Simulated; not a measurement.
# Which transitions make the dielectric constant of CdSe?

Cadmoselite (CdSe) in the hexagonal space group P6₃mc, a = 4.300 Å and c = 7.020 Å. The response was computed with PBE, for independent particles, on a mesh of 6 × 6 × 3 k-points, with Gaussian lines of 0.25 eV full width. The field points along the optic axis.

By the Kramers–Kronig relation, ε₂ at all energies fixes ε₁ at zero, which with the ions held still is ε∞.

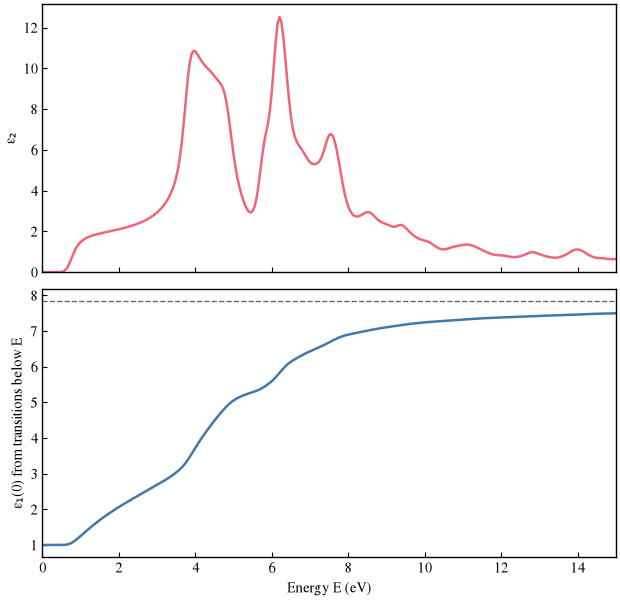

The lower curve adds up the transitions by ε₁(0) = 1 + (2/π) ∫ ε₂(E)/E dE, from zero to the energy on the axis. The dashed line marks where the run's own curve of ε₁ starts, 7.83. Half of what exceeds 1 is reached at 4.4 eV; transitions above 8 eV add 0.93. The integral ends at 7.50, so a small part comes from transitions beyond the plot. Weighted with E instead of 1/E, the same integral counts electrons: up to 15 eV it comes to 7.7 electrons for each CdSe.

Local fields, left out here, as a rule lower ε∞. Excitons are missing, so measured absorption is stronger near its onset. PBE as a rule gives too small a gap, and with it too large a dielectric constant.

Measured cost: 47 s on 4 threads of Arm Neoverse V2, shared host (SCF and optical response, PBE, CdSe, 4 atoms, k-mesh 6×6×3, cutoff 420 eV, dense mesh 6×6×3).
